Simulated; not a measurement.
# V_Zn-H2 in ZnO (P6_3mc), charge 0, part 2 of 2

Wanted: the geometry of V_Zn-H2 at charge 0 in ZnO (P6_3mc), and the states that it brings. We take a cell of 72 host atoms with 1 Zn taken out and 2 H put in.

Plane-wave PAW DFT, r2SCAN; relaxation and single points of a defect supercell.

So far: Starting point; Relaxing the atoms, r2SCAN.

### 2. Relaxing the atoms, r2SCAN (continued)

Level of this step: plane-wave PAW DFT, r2SCAN; relaxation of all atoms of a defect supercell; PAW set soft_1.

Relaxation path:

| step | energy less that of the first step (eV) | largest force component (eV/Å) |
| --- | --- | --- |
| 1 | 0.0000 | 1.5486 |
| 2 | -0.8511 | 0.8232 |
| 3 | -1.3138 | 0.8169 |
| 4 | -1.4548 | 0.0825 |
| 5 | -1.4576 | 0.0350 |
| 6 | -1.4580 | 0.0152 |

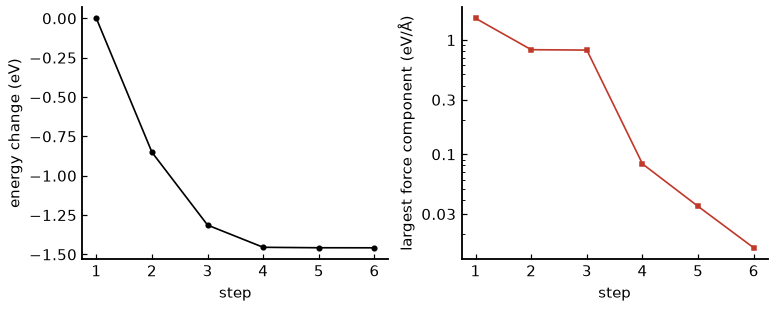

Energy and largest force along the relaxation.

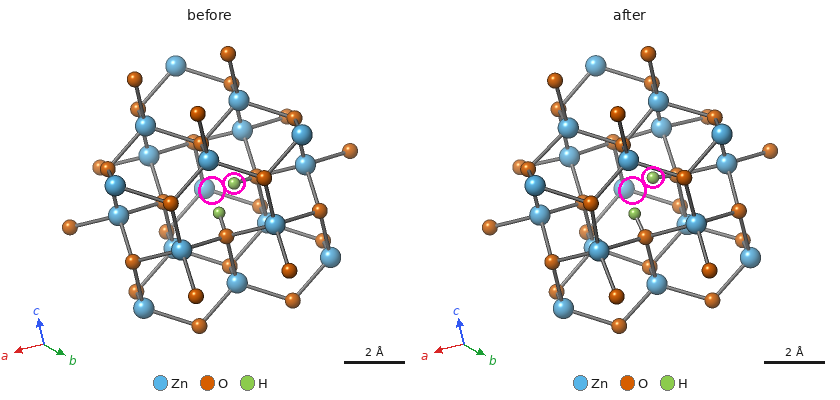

Before and after: the atoms that start within 5 Å of the centre. H73, which moves most, is ringed if it is among them. A ring with no atom in it marks the empty centre.

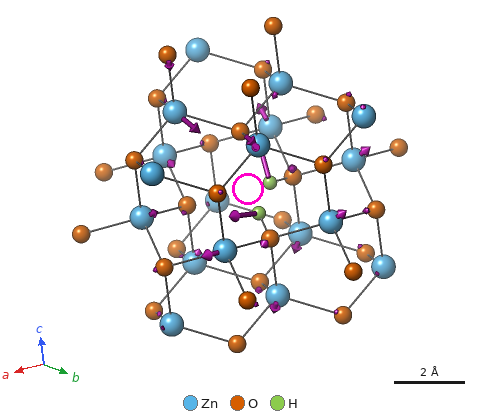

Displacements in the relaxation from the typed sites near the centre, exaggerated, the mean shift taken out; the longest in the cell stands for 0.21 Å. A ring marks the centre wherever it is empty.

The atoms that moved most (Å, from the sites as typed, ahead of the random displacement, the mean shift of all atoms taken out):

| atom | dx | dy | dz | length |
| --- | --- | --- | --- | --- |
| H73 | -0.020 | -0.183 | 0.105 | 0.212 |
| H72 | 0.156 | 0.104 | 0.091 | 0.208 |
| Zn37 | -0.070 | 0.039 | -0.086 | 0.118 |
| Zn6 | 0.006 | -0.108 | 0.034 | 0.114 |
| Zn69 | 0.097 | 0.049 | 0.032 | 0.113 |
| O39 | -0.045 | 0.020 | -0.059 | 0.077 |
| Zn40 | 0.014 | -0.018 | -0.068 | 0.071 |
| Zn14 | -0.048 | 0.023 | 0.044 | 0.069 |

The largest force component ends at 0.0152 eV/Å, within the tolerance of 0.02 eV/Å. The energy fell by 1.46 eV, counted from the randomly displaced start.

The atoms nearest to the centre after the run:

| atom | distance (Å) |
| --- | --- |
| H73 | 1.057 |
| H72 | 1.063 |
| O39 | 1.921 |
| O35 | 1.984 |
| O11 | 2.000 |
| O42 | 2.007 |
| Zn37 | 3.089 |
| Zn13 | 3.168 |
| Zn33 | 3.168 |
| Zn44 | 3.168 |
| Zn30 | 3.184 |
| Zn61 | 3.188 |

Neighbours of the added atoms: H72: O42 0.97, H73 1.93, O39 2.37 Å; H73: O11 0.97, H72 1.93, O39 2.36 Å.

### 3. Single point

The relaxed structure is kept and the sampling changed to a 2×2×2 shifted mesh. This run also reports how far each state near the gap is spread, and the spin density at the nuclei.

The sampling is now a 2×2×2 shifted mesh.

Input file q0_M2.point/input.yaml:

```yaml
crystal:
  checkpoint: "../q0_M2.relax.run"
  host: checkpoint
basis:
  ecutwfc: 500
  xc_grid: 2
hamiltonian:
  xc: r2scan
  pseudopotentials: { kind: paw, paw: { folder: soft_1 } }
kpoints:
  mp_grid: { grid: [2, 2, 2], shift: [0.5, 0.5, 0.5] }
magnetization:
  spin_polarized: true
  initial_magnetization: 2
  spin_locking: { lock_magnetization: hard }
scf:
  occupations: { method: fermi_dirac, width: 0.01 }
  max_iter: 100
output:
  forces: true
  eigenvalues: true
  charged_corrections:
    epsilon: [5.3, 5.3, 5.34]
    static_epsilon: [10.07, 10.07, 10.93]
    defect_position: [0.444444, 0.555556, 0.500209]
  eigenstates: { localisation: true }
  populations: true
  efg: {}
  band_densities: [{ bands: [v1, v1] }, { bands: [c1, c1] }]
  write_density: true
  write_potential: true
  volumetric_format: npy
checkpoint:
  read: "../q0_M2.relax.run"
  write: "../q0_M2.point.run"
  compress: false
  write_wavefunctions: false
  write_every: 100000
```

On the command line:

```sh
$ dft run input.yaml --threads 8 --pin off --max-ram 15073MiB --backend cpu --events-out ev --progress --plain --runs-dir out
```

Numbers of over 12 decimals in the logs are rounded to 6 here.

The log of the run:

```text
[...]
crystal.checkpoint: the structure is that of <dir>, a `relax` run, at its step 6: its result, under r2scan at a charge of 0 e; 73 atoms read, 0 with a starting moment; crystal.structure_sha256 for this input is
[...]
Crystal: 73 atoms, lattice volume = 850.248 Å³
Basis set: ecut = 500 eV, 21561 PW (Γ), exchange–correlation on 144×144×160 points (8 copies of the dense FFT grid, shifted against one another)
Bands: 393, of which v1, the nominal top of the filled ones, is band 319 counted from 1 (318 counted from 0)
Symmetry: 1 space group operations
[...]
k-points: 4 of 8 (time reversal used)
[...]
Stability of the state it starts from, as read at its close in the collinear treatment: not read, because the mixer in use, unlike msr1, does not test its closes by its own steps (another_mixer); its run was given moments
Starting moments: Σ|m| = 2 μB on 73 of 73 sites; this step starts from the density that it was given
[...]
SCF iter  12: F=-136920.358561 eV  HF=-136920.358561 eV  |F-HF|=1.08e-8  |Δ(HF+E_count)|=   8.14e-8  Δρ=1.46e-6 (↑1.46e-6 ↓1.32e-6)  dr2=4.87e-8  dr2_τ=2.38e-10  dr2_m=2.55e-10  M=2.000 μB ∫|m|=2.010 μB  ethr=1.57e-11  ⟨swp⟩=9.5  Hψ=21372  notcnv=0
SCF 1 converged in 12 iterations: F = -136920.358561 eV  dr2 = 4.87e-8
[...]
this state was not tested for a lower state beside it, because the mixer in use, unlike msr1, does not test its closes by its own steps (another_mixer; see scf.mixing.algorithm and scf.lower_state_search)
SCF converged after 12 iterations
Magnetization: 2.0000 μB (320.0000 up, 318.0000 down)
Absolute magnetization: 2.0132 μB (∫|ρ↑−ρ↓|, with the PAW one-centre terms)
[...]
Per-site moments (μB) at R_I (Å): [(0.00773256, 0.811633), (0.00872435, 0.810699), (0.025260, 0.803167), [... 70 left out ...]
Free energy (F): -136920.358561 eV
[...]
Internal energy: -136920.354156 eV  (E = F + TS)
E sigma→0 (E₀):  -136920.356359 eV
Entropy (-TS):   -0.004405 eV (-0.060 meV/atom)
Fermi energy:    7.928808 (↑ 9.677918, ↓ 6.562415) eV
[...]
--- Forces (eV/Å), atoms counted from 1 ---
  atom   1  Zn     0.00365437     0.02503086    -0.00037558
  atom   2  Zn    -0.00845317     0.02408459     0.00174771
  [... 8 atoms left out ...]
  atom  11  O     -0.02765574    -0.01076473    -0.00215326
  [... 1 atom left out ...]
  atom  13  Zn     0.03852115     0.04280712     0.01633008
  [... 19 atoms left out ...]
  atom  33  Zn     0.02636551    -0.00190642     0.05935579
  [... 1 atom left out ...]
  atom  35  O     -0.01871039    -0.01632960    -0.01677902
  [... 1 atom left out ...]
  atom  37  Zn    -0.03627023     0.02231061    -0.03987672
  [... 1 atom left out ...]
  atom  39  O     -0.00608004     0.04521680     0.04002871
  [... 2 atoms left out ...]
  atom  42  O     -0.01071528     0.02163676     0.01200258
  [... 1 atom left out ...]
  atom  44  Zn    -0.01881796    -0.07910377     0.00164381
  [... 27 atoms left out ...]
  atom  72  H      0.01848058    -0.02120530     0.00271455
  atom  73  H      0.04227967    -0.00048064     0.00672631
  max |Σ_I F_I| component: 5.10e-3 eV/Å
--- PAW observables at the nuclei: V_zz in 10²¹ V/m², potentials from the cell's mean, atoms counted from 1 ---
  [... 20 lines on atoms farther from the defect left out ...]
  atom  11  O  V_zz =    +9.750001   η = 0.0194   by run symmetry: allowed
            electrostatic potential = -622.577525 V   contact ρ = 2154.789529 e/Å³   contact ρ_s (e/Å³): all electrons +0.392627, valence +0.389273
  [... 2 lines on atoms farther from the defect left out ...]
  atom  13  Zn V_zz =    -2.234239   η = 0.3776   by run symmetry: allowed
[...]
atom  33  Zn V_zz =    -2.190142   η = 0.4582   by run symmetry: allowed
[...]
atom  35  O  V_zz =    -2.843306   η = 0.1484   by run symmetry: allowed
[...]
atom  37  Zn V_zz =    -3.251638   η = 0.4004   by run symmetry: allowed
[...]
atom  39  O  V_zz =    -3.601642   η = 0.1922   by run symmetry: allowed
[...]
atom  42  O  V_zz =    +9.761258   η = 0.0178   by run symmetry: allowed
[...]
atom  44  Zn V_zz =    -2.226470   η = 0.3716   by run symmetry: allowed
[...]
atom  72  H  V_zz =    +3.911795   η = 0.0375   by run symmetry: allowed
[...]
atom  73  H  V_zz =    +3.917062   η = 0.0373   by run symmetry: allowed
[...]
--- Band table (eV; the first three rows and the last of 8) ---
[...]
[... further k-points left out ...]
--- Löwdin populations: 73 sites ---
  site symbol       q [e]    m [muB]
     0     Zn     10.5303     0.0205
     1     Zn     10.5302     0.0206
  [... 8 atoms left out ...]
    10      O      7.0359     0.0100
  [... 1 atom left out ...]
    12     Zn     10.5216     0.0215
  [... 19 atoms left out ...]
    32     Zn     10.5180     0.0229
  [... 1 atom left out ...]
    34      O      7.2498     0.1173
  [... 1 atom left out ...]
    36     Zn     10.5215     0.0210
  [... 1 atom left out ...]
    38      O      7.2504     0.0934
  [... 2 atoms left out ...]
    41      O      7.0358     0.0100
  [... 1 atom left out ...]
    43     Zn     10.5232     0.0215
  [... 27 atoms left out ...]
    71      H      0.6186     0.0032
    72      H      0.6188     0.0032
  spilling = 0.009149 (of n_electrons = 638.000000)
--- Band densities, each state counted as filled ---
  window                                       electrons  max residual (eV)  cut levels
  bands: [v1, v1]                    1.000000 + 1.000000             4.8e-5           0
  bands: [c1, c1]                    1.000000 + 1.000000             1.8e-4           0
```

The job ended after 4.3 min (8 threads of Arm Neoverse V2, shared host; peak memory 10 GiB).

Reading the cycles: dr2 is the Hartree energy of the density residual (eV), the measure of convergence; HF is the Harris–Foulkes estimate of the energy, which meets the free energy F at convergence.

Under r2SCAN at a 2×2×2 shifted mesh the largest force component on this structure is 0.09 eV/Å.

States next to the filling edge at the first k-point, on the run's own zero (eigenstates.tsv). The participation number counts the atoms that a state is spread over, of 73; bands count from 0.

| spin | band | energy (eV) | occupation | participation | largest share on | share |
| --- | --- | --- | --- | --- | --- | --- |
| down | 313 | 6.274 | 1.00 | 48.8 | O39 | 0.06 |
| down | 314 | 6.291 | 1.00 | 52.4 | O35 | 0.05 |
| down | 315 | 6.314 | 1.00 | 47.2 | O35 | 0.05 |
| down | 316 | 6.363 | 1.00 | 41.0 | O35 | 0.09 |
| down | 317 | 6.471 | 1.00 | 45.4 | O39 | 0.07 |
| down | 318 | 6.562 | 0.52 | 22.6 | O35 | 0.15 |
| down | 319 | 9.360 | 0.00 | 71.5 | O50 | 0.02 |
| down | 320 | 10.228 | 0.00 | 59.0 | O43 | 0.02 |
| down | 321 | 10.262 | 0.00 | 59.5 | Zn34 | 0.03 |
| down | 322 | 10.525 | 0.00 | 69.7 | O4 | 0.02 |
| down | 323 | 11.142 | 0.00 | 57.1 | O43 | 0.03 |
| up | 314 | 6.233 | 1.00 | 49.3 | O35 | 0.05 |
| up | 315 | 6.249 | 1.00 | 53.1 | O35 | 0.04 |
| up | 316 | 6.275 | 1.00 | 45.1 | O35 | 0.08 |
| up | 317 | 6.400 | 1.00 | 41.8 | O35 | 0.07 |
| up | 318 | 6.458 | 1.00 | 53.0 | O39 | 0.05 |
| up | 319 | 9.295 | 1.00 | 71.5 | O50 | 0.02 |
| up | 320 | 10.165 | 0.00 | 59.2 | O43 | 0.02 |
| up | 321 | 10.201 | 0.00 | 59.7 | Zn34 | 0.03 |
| up | 322 | 10.465 | 0.00 | 69.7 | O4 | 0.02 |
| up | 323 | 11.084 | 0.00 | 57.3 | O16 | 0.03 |
| up | 324 | 11.129 | 0.00 | 58.6 | O66 | 0.03 |

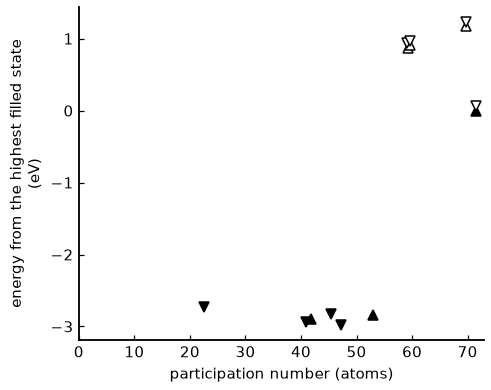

States next to the filling edge at the first k-point: energy against spread. Filled marks are occupied, open marks empty; triangles up and down are the spins.

Löwdin populations of the atoms near the centre, and their excess over far atoms of the same element, which can also hold differences between inequivalent host sites (the log counts sites from 0):

| atom | distance from the centre (Å) | electrons | excess |
| --- | --- | --- | --- |
| H73 | 1.06 | 0.619 | - |
| H72 | 1.06 | 0.619 | - |
| O39 | 1.92 | 7.250 | -0.058 |
| O35 | 1.98 | 7.250 | -0.059 |
| O11 | 2.00 | 7.036 | -0.273 |
| O42 | 2.01 | 7.036 | -0.273 |
| Zn37 | 3.09 | 10.522 | -0.008 |
| Zn13 | 3.17 | 10.522 | -0.008 |

The largest moments in the atoms' spheres: O35 0.10, O39 0.08, O63 0.04, O32 0.04, O38 0.04, O59 0.04 μB.

Contact couplings A = (2/3) μ0 ge μB gN μN ρs / (2S h), for each element's most abundant magnetic isotope:

| atom | isotope | distance from the centre (Å) | contact spin density (e/Å³) | A (MHz) |
| --- | --- | --- | --- | --- |
| O50 | 17O | 4.98 | 0.522 | -23.5 |
| O24 | 17O | 5.94 | 0.510 | -22.9 |
| O20 | 17O | 6.46 | 0.502 | -22.5 |
| O43 | 17O | 4.56 | 0.493 | -22.2 |
| O67 | 17O | 4.58 | 0.492 | -22.1 |
| O54 | 17O | 6.75 | 0.491 | -22.1 |
| O4 | 17O | 4.57 | 0.490 | -22.0 |
| O19 | 17O | 3.76 | 0.489 | -21.9 |
| O3 | 17O | 3.80 | 0.488 | -21.9 |
| O71 | 17O | 3.81 | 0.488 | -21.9 |

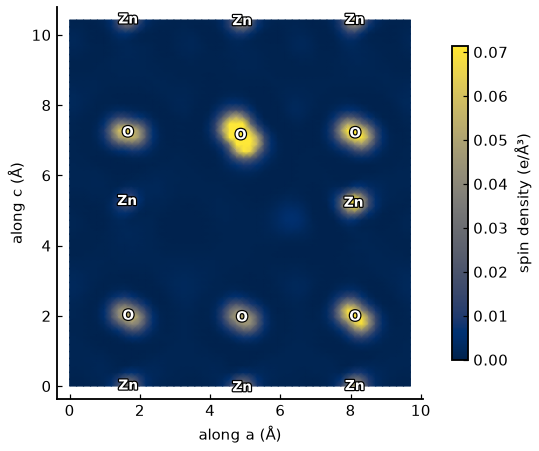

Spin density in the ac plane at fractional y = 0.556, through the centre, with atoms of Zn and O within 0.45 Å of it.

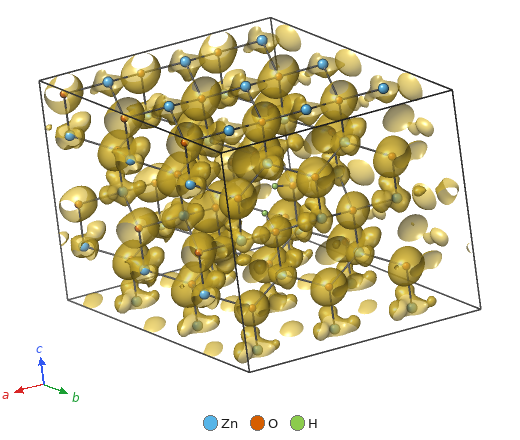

Surface of spin density = 0.002 e/Å³, which holds about 70 % of the integral of its size.

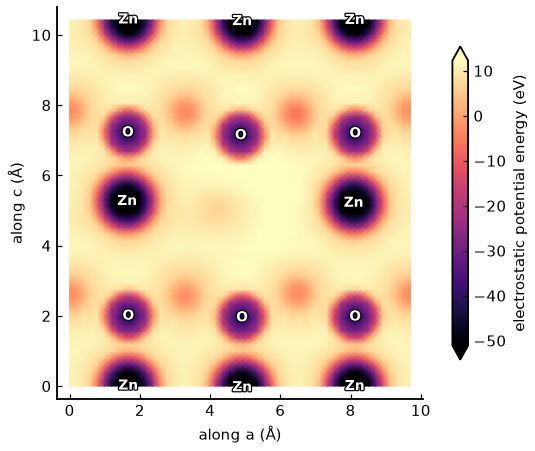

Electrostatic potential energy in the ac plane at fractional y = 0.556, through the centre, with atoms of Zn and O within 0.45 Å of it. With pseudopotentials it is smooth inside the atoms' cores, unlike the true potential.

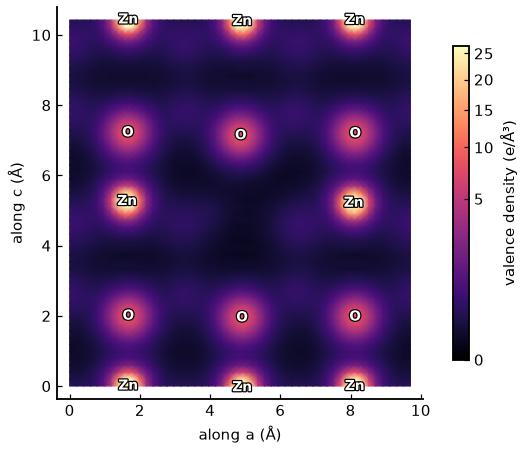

Valence density in the ac plane at fractional y = 0.556, through the centre, with atoms of Zn and O within 0.45 Å of it. It is the smooth field of the valence electrons, not physical close to the nuclei. The colour scale is stretched toward low values.

From the caveats of place-levels on the r2SCAN run of this state at a 2×2×2 shifted mesh, each cut to its opening words:

- charge 0 (2 μB): its moments are held at its close (magnetization.spin_locking), by a field of 1.366 eV a Bohr magneton, and its energy and levels are of the state that this [...]
- charge 0 (2 μB): flagged: stability check not made

### 4. Summary of results

```
charge                                                                 : 0
total moment                                                           : 2.00 μB, locked in the input
energy over the lowest state of this charge, uncorrected               : 2.41 eV
energy gained in the first finished relaxation of this state as set up : 1.46 eV, from the start as set up
largest displacement from the places given at the start                : 0.21 Å
atoms nearest to the centre                                            : H 1.06, H 1.06, O 1.92, O 1.98, O 2.00, O 2.01 Å
states at the filling edge                                             : filled in part
largest moment in an atom's sphere                                     : 0.10 μB on O35
```

At charge 0 the cell relaxes by 1.46 eV from its start (a figure that depends in part on that start) in its first finished relaxation; after the last one (r2SCAN) atoms stand up to 0.21 Å from the places given at the start. place-levels (r2SCAN) holds charge 0 at 0 μB (lowest) and 2 μB (2.41 eV over the lowest), and puts (+1/0) at 0.00 eV (with band filling) above the valence top, with a gap of 1.23 eV. Another run of this charge, with another spin or start, lies 2.41 eV lower under r2SCAN at a 2×2×2 shifted mesh, so this is not the ground state. The energy fell by 1.458 eV from the randomly displaced start; against the sites as typed, H73 ends farthest off, by 0.21 Å, once the mean shift is taken out. Under r2SCAN at a 2×2×2 shifted mesh, some levels at the filling edge are filled in part, under a smearing of 0.01 eV. Under r2SCAN the spin or a carrier reads as spread out; as far as it is, those hyperfine couplings shrink as the cell grows and aren't those of a centre alone. Keep in mind: r2SCAN makes the gap too small and tends to spread out bound carriers.

[Logs are printed without paths, hosts, clocks, repeated set-up lines and the standing remarks that a program may print on its own settings, such as how far it seeks lower states.]

[Hosts, paths, dates, database ids (printed as entryN), source tags and the programs' standing remarks are cut or masked in the printed files.]

[A defect's name tells the site on which it was built; relaxed atoms can leave that site.]

[For some hosts the program warned that the k-mesh of the response run may be too coarse for force constants and the static dielectric constant; such warnings are not shown here.]
